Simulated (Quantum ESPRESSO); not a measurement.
# Bands of SrCl₂ along high-symmetry lines

SrCl₂, cubic, space group Fm3̄m (No. 225); a = 6.977 Å. These bands were calculated in Quantum ESPRESSO with the PBE functional (a plane-wave cutoff of 762 eV). Dots are the computed points. Zero is the top of the valence band.

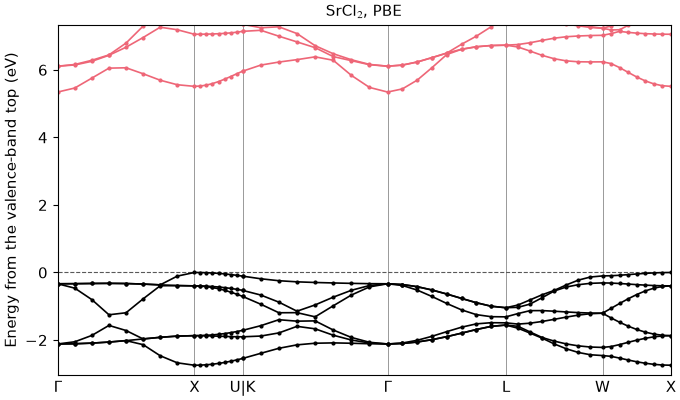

On the lines shown, the highest filled state is at X, the lowest empty one at Γ. The gap between them is 5.34 eV and indirect; the smallest vertical gap is 5.51 eV, at X. The uppermost set of filled bands, six in number, spans 2.7 eV on these lines. Gaps from PBE tend to fall short of measured ones, often by a third or more.

Measured cost of this study's runs, whether or not they are used above (Quantum ESPRESSO's pw.x, PBE, SrCl2, 3 atoms, cutoff 56 Ry), all on 4 MPI ranks of Arm Neoverse V2, shared host:

| run | k-mesh | wall time |
| --- | --- | --- |
| SCF | 6×6×6 | 6.1 s |
| bands at fixed density | – | 6.2 s |

Each time is that of one step. Some steps read the files of earlier runs, which need not all be listed here.

[This study's Quantum ESPRESSO runs used version 7.5.]
